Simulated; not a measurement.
# CoSi2: what the settings do to the optical spectrum

Settings are changed, step by step, from a base run on CoSi2. The cell comes from an older database entry, whose edges can differ from later determinations, mostly by under a per cent.

Calculated with an electronic-structure code; DFT, PBE, plane-wave PAW, default files, scalar-relativistic, independent-particle optical response without local fields.

The database entry behind the starting cell differs from later determinations by our own check (0.1 to 0.3 % short, probably kX units), so it need not match the best structure at ambient conditions.

## (1) Set-up

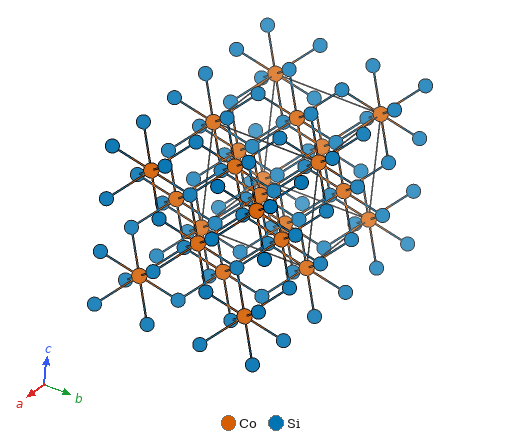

The starting structure, seen from a free direction (cobalt orange, silicon blue). 2×1×1 cells are drawn. This picture shows the conventional cell, with its axes. Some periodic images of atoms are drawn too.

## (2) Spectrum

The spectrum is a sum over vertical transitions between filled and empty bands at the fixed density, so many empty bands are needed.

The input, input.yaml:

```yaml
crystal:
  lattice:
    - [0.0, 2.678, 2.678]
    - [2.678, 0.0, 2.678]
    - [2.678, 2.678, 0.0]
  atoms:
    - { symbol: Co, position: [0.0, 0.0, 0.0] }
    - { symbol: Si, position: [0.75, 0.75, 0.75] }
    - { symbol: Si, position: [0.25, 0.25, 0.25] }
kpoints:
  mp_grid: { grid: [10, 10, 10] }
scf:
  occupations: { method: fermi_dirac, width: 0.05 }
hamiltonian:
  xc: pbe
  pseudopotentials: { kind: paw }
output:
  optics:
    e_range: [0, 20]
    de: 0.05
    sigma: 0.15
    drude_damping: 0.1
    nscf_kmesh: { grid: [12, 12, 12] }
    bands: { spectra_wanted_up_to: 20 }
```

Started as:

```bash
> dft run input.yaml --threads 4 --pin off --max-ram 8192MiB --backend cpu --events-out ev --progress --plain --runs-dir out
```

Numbers of over 12 decimals in the logs are rounded to 6 here.

The program printed:

```text
[...]
Crystal: 3 atoms, lattice volume = 38.412 Å³
Basis set: ecut = 420 eV, 749 PW (Γ)
Bands: 17, of which v1, the nominal top of the filled ones, is band 13 counted from 1 (12 counted from 0)
[...]
Space group: Fm-3m (ITA 225), of the structure as read, at distance tolerance 3.4e-5 Å
k-points: 47 of 1000
[...]
SCF 1 converged in 11 iterations: F = -6399.180029 eV  dr2 = 2.24e-13
[...]
SCF converged after 11 iterations
Free energy (F): -6399.180029 eV
[...]
Fermi energy:    12.880119 eV
[...]
(head of the table of spectra)
# intraband_term = drude
# n_periodic_directions = 3
# eps1_interband_at_0(xx yy zz xy xz yz) = 55.747034 55.747034 55.747034 -0.000000 -0.000000 -0.000000
# eps1_interband_at_0_completed(xx yy zz) = 55.812875 55.812875 55.812875
# k_sum = mesh_cells
# eps2_relative_error = 0.0020
# drude_weight_relative_error = 0.0088
# eps1_interband_at_0_relative_error = 0.0081
# f_sum_interband_n_eff(xx yy zz) = 12.008005 12.008005 12.008005
# f_sum_interband_n_eff_momentum_only(xx yy zz) = 11.291342 11.291342 11.291342
# fermi_ev = 12.870862
# fermi_mp_grid = 12 12 12
# fermi_mp_shift = 0 0 0
# occupation_method = fermi_dirac
# smearing_width_ev = 5e-2
# drude_damping_ev = 1e-1
# drude_plasma_energy_squared_ev2(xx yy zz xy xz yz) = 40.154968 40.154968 40.154968 0.000000 0.000000 0.000000
# drude_plasma_energy_ev(xx yy zz) = 6.336795 6.336795 6.336795
# f_sum_intraband_n_eff(xx yy zz) = 1.118630 1.118630 1.118630
# f_sum_n_eff(xx yy zz) = 13.126635 13.126635 13.126635 of n_electrons = 25.000000
```

Wall time 8.8 s (4 threads of Intel Xeon Platinum 8375C at 2.90GHz (Ice Lake), shared host); peak memory 1 GiB; 32 s of CPU time.

This run has no spin polarisation, although Co can carry a moment.

This step gave:

```
main peak of the optical conductivity above 1 eV, first axis : 5.394 eV
Drude plasma energy, first axis                              : 6.337 eV
bands summed                                                 : 35
spectra valid up to                                          : 26.95 eV
program's estimate of the k-sum error in Im epsilon          : 0.2 %
electrons in the f-sum                                       : 13.13
```

The Im ε, any direction has structure finer than the step of the table below, so its rows give means over 1 eV, whole bins alone (the curve runs from 0.3 to 20 eV). Peaks (eV: height): 2.9: 16.8, 5.4: 24.0.

The Im ε, any direction by photon energy; means over each step:

```
photon energy (eV)  Im ε, any direction
                 1                 19.7
                 2                 6.75
                 3                 12.9
                 4                 11.1
                 5                 14.8
                 6                 17.4
                 7                 8.72
                 8                 5.79
                 9                 3.54
                10                 2.43
                11                 1.92
                12                 1.39
                13                0.941
                14                0.753
                15                0.616
                16                0.558
                17                0.447
                18                0.361
                19                0.351
```

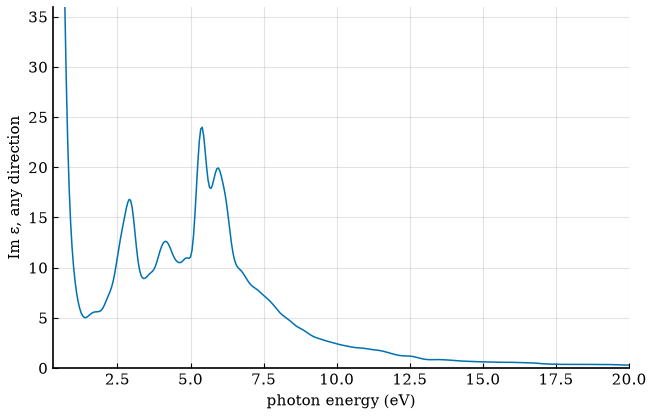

Im ε, any direction, plotted against photon energy.

## (3) Functional LDA

The cell stays as it is, so only the potential changes with the functional.

This step: DFT, LDA, plane-wave PAW, default files, scalar-relativistic, independent-particle optical response without local fields.

input.yaml, as its differences from that of step 2:

```diff
@@ -14,3 +14,3 @@
 hamiltonian:
-  xc: pbe
+  xc: lda
   pseudopotentials: { kind: paw }
```

The program printed:

```text
[...]
Crystal: 3 atoms, lattice volume = 38.412 Å³
Basis set: ecut = 420 eV, 749 PW (Γ)
Bands: 17, of which v1, the nominal top of the filled ones, is band 13 counted from 1 (12 counted from 0)
[...]
k-points: 47 of 1000
[...]
SCF 1 converged in 10 iterations: F = -6281.878398 eV  dr2 = 5.45e-12
[...]
SCF converged after 10 iterations
Free energy (F): -6281.878398 eV
[...]
Fermi energy:    12.616470 eV
[...]
(head of the table of spectra)
# intraband_term = drude
# n_periodic_directions = 3
[...]
# eps1_interband_at_0_completed(xx yy zz) = 57.229592 57.229592 57.229592
# k_sum = mesh_cells
# eps2_relative_error = 0.0005
# drude_weight_relative_error = 0.0047
# eps1_interband_at_0_relative_error = 0.0037
# f_sum_interband_n_eff(xx yy zz) = 11.933554 11.933554 11.933554
# f_sum_interband_n_eff_momentum_only(xx yy zz) = 11.282765 11.282765 11.282765
# fermi_ev = 12.604979
# fermi_mp_grid = 12 12 12
# fermi_mp_shift = 0 0 0
# occupation_method = fermi_dirac
# smearing_width_ev = 5e-2
# drude_damping_ev = 1e-1
[...]
# drude_plasma_energy_ev(xx yy zz) = 6.372272 6.372272 6.372272
# f_sum_intraband_n_eff(xx yy zz) = 1.131190 1.131190 1.131190
# f_sum_n_eff(xx yy zz) = 13.064745 13.064745 13.064745 of n_electrons = 25.000000
```

The job ended after 13 s (4 threads; peak memory 1.1 GiB).

Numbers from this step:

* main peak of the optical conductivity above 1 eV, first axis: 5.349 eV
* Drude plasma energy, first axis: 6.372 eV
* spectra valid up to: 26.79 eV
* program's estimate of the k-sum error in Im epsilon: 0.05 %
* electrons in the f-sum: 13.06

The Im ε has structure finer than the step of the table below, so its rows give means over 1 eV, whole bins alone (the curve runs from 0.3 to 20 eV). Peaks (eV: height): base run 2.9: 16.8, 5.4: 24.0; functional LDA 2.9: 17.5, 5.3: 23.7.

The runs together. Im ε against photon energy; means over each step:

```
photon energy (eV)  base run  functional LDA
                 1      19.7            19.6
                 2      6.75            7.21
                 3      12.9            13.0
                 4      11.1            11.2
                 5      14.8            15.4
                 6      17.4            16.9
                 7      8.72            8.49
                 8      5.79            5.63
                 9      3.54            3.45
                10      2.43            2.39
                11      1.92            1.90
                12      1.39            1.38
                13     0.941           0.929
                14     0.753           0.746
                15     0.616           0.615
                16     0.558           0.557
                17     0.447           0.448
                18     0.361           0.363
                19     0.351           0.351
```

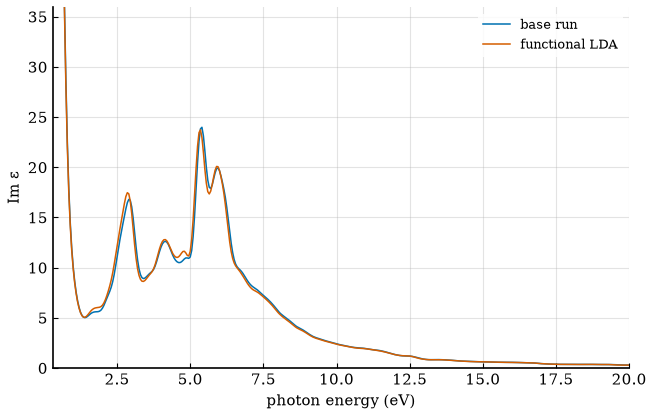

Im ε, plotted against photon energy.

The conductivity's main peak above 1 eV goes from 5.39 to 5.35 eV and the Drude plasma energy along the first axis goes from 6.34 to 6.37 eV, at 1.5 times the base run's time.

## (4) Functional r2SCAN

The geometry of step 2 again, with the functional and the cutoff changed.

One rung up from the GGA: a meta-GGA.

This step: DFT, r2SCAN, plane-wave PAW, default files, scalar-relativistic, independent-particle optical response without local fields.

input.yaml, as its differences from that of step 3:

```diff
@@ -14,3 +14,3 @@
 hamiltonian:
-  xc: lda
+  xc: r2scan
   pseudopotentials: { kind: paw }
```

Total energies of two functionals don't compare. The cutoff isn't typed and follows the default for these files.

The program printed:

```text
[...]
Crystal: 3 atoms, lattice volume = 38.412 Å³
Basis set: ecut = 500 eV, 941 PW (Γ), exchange–correlation on 120×120×120 points (64 copies of the dense FFT grid, shifted against one another)
Bands: 17, of which v1, the nominal top of the filled ones, is band 13 counted from 1 (12 counted from 0)
[...]
k-points: 47 of 1000
[...]
SCF 1 converged in 12 iterations: F = -6410.887330 eV  dr2 = 6.70e-12
[...]
SCF converged after 12 iterations
Free energy (F): -6410.887330 eV
[...]
Fermi energy:    12.781479 eV
[...]
(head of the table of spectra)
# intraband_term = drude
# n_periodic_directions = 3
[...]
# eps1_interband_at_0_completed(xx yy zz) = 51.701174 51.701174 51.701174
# k_sum = mesh_cells
# eps2_relative_error = 0.0020
# drude_weight_relative_error = 0.0034
# eps1_interband_at_0_relative_error = 0.0097
# f_sum_interband_n_eff(xx yy zz) = 12.702272 12.702272 12.702272
# f_sum_interband_n_eff_momentum_only(xx yy zz) = 10.733744 10.733744 10.733744
# fermi_ev = 12.772538
# fermi_mp_grid = 12 12 12
# fermi_mp_shift = 0 0 0
# occupation_method = fermi_dirac
# smearing_width_ev = 5e-2
# drude_damping_ev = 1e-1
[...]
# drude_plasma_energy_ev(xx yy zz) = 6.451932 6.451932 6.451932
# f_sum_intraband_n_eff(xx yy zz) = 1.159649 1.159649 1.159649
# f_sum_n_eff(xx yy zz) = 13.861921 13.861921 13.861921 of n_electrons = 25.000000
```

It took 13 s on 4 threads; peak memory 1.1 GiB.

This step gave:

```
main peak of the optical conductivity above 1 eV, first axis : 5.809 eV
Drude plasma energy, first axis                              : 6.452 eV
spectra valid up to                                          : 28.57 eV
program's estimate of the k-sum error in Im epsilon          : 0.2 %
electrons in the f-sum                                       : 13.86
```

The Im ε has structure finer than the step of the table below, so its rows give means over 1 eV, whole bins alone (the curve runs from 0.3 to 20 eV). Peaks (eV: height): base run 2.9: 16.8, 5.4: 24.0; functional r2SCAN 3.3: 15.5, 4.5: 11.3, 5.8: 22.

The runs together. The Im ε by photon energy; means over each step:

```
photon energy (eV)  base run  functional r2SCAN
                 1      19.7               20.8
                 2      6.75               5.00
                 3      12.9               11.6
                 4      11.1               9.97
                 5      14.8               9.60
                 6      17.4               18.3
                 7      8.72               11.5
                 8      5.79               6.91
                 9      3.54               4.50
                10      2.43               2.88
                11      1.92               2.14
                12      1.39               1.72
                13     0.941               1.19
                14     0.753              0.835
                15     0.616              0.691
                16     0.558              0.579
                17     0.447              0.534
                18     0.361              0.417
                19     0.351              0.343
```

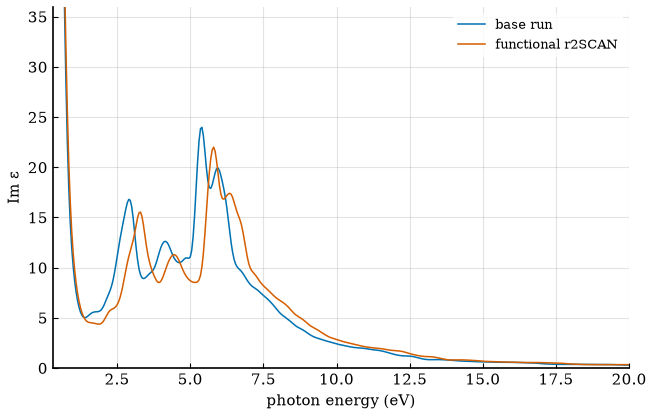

Im ε against photon energy.

The conductivity's main peak above 1 eV goes from 5.39 to 5.81 eV and the Drude plasma energy along the first axis goes from 6.34 to 6.45 eV, at 1.5 times the base run's time.

## (5) Cost and result

Times are for 4 threads of Intel Xeon Platinum 8375C at 2.90GHz (Ice Lake), shared host. The runs compared:

```
no.                run  main peak of the optical conductivity above 1 eV, first axis (eV)  Drude plasma energy, first axis (eV)   time  memory (GiB)
  1           spectrum                                                              5.394                                 6.337  8.8 s           1.0
  2     functional LDA                                                              5.349                                 6.372   13 s           1.1
  3  functional r2SCAN                                                              5.809                                 6.452   13 s           1.1
```

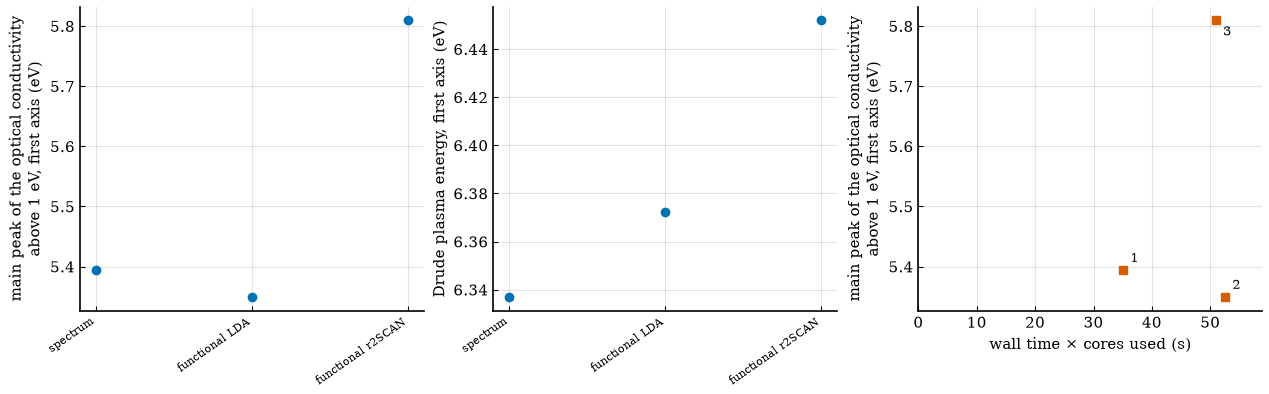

The series as plots; the last panel sets the first result against cost, with the runs numbered as in the table.

## (6) What came out

| Item | Value |
| --- | --- |
| main peak of the optical conductivity above 1 eV, first axis | 5.39 eV |
| Drude plasma energy, first axis | 6.34 eV |

In words: The Drude plasma energy along the first axis moves most in “functional r2SCAN” (+2 %). It changes by under 1 % in “functional LDA”. Along x the bare Drude plasma energy is 6.3 eV; Re ε first rises through zero at 1.73 eV, far lower, because interband transitions screen the carriers. Im ε is 5.6 there, so the loss peak at that energy is weak. In the base run ε includes the program's bounded estimate of what the bands above those summed add. The carriers' damping of 0.1 eV is typed, not computed; at 0.8 eV the carriers give 34 % of Im ε along the first axis; the rest comes from the sum over bands, which at low energy also holds close bands and the noise of the mesh. The run has no spin polarisation; magnetic order or correlation, untested here, could change the spectrum. The Fermi-Dirac width of 0.05 eV acts as an electron temperature of 580 K in the carriers' term.

[Logs are printed without paths, hosts, clocks, repeated set-up lines and the standing remarks that a program may print on its own settings, such as how far it seeks lower states.]

[Hosts, paths, dates, database ids (printed as entryN), source tags and the programs' standing remarks are cut or masked in the printed files.]
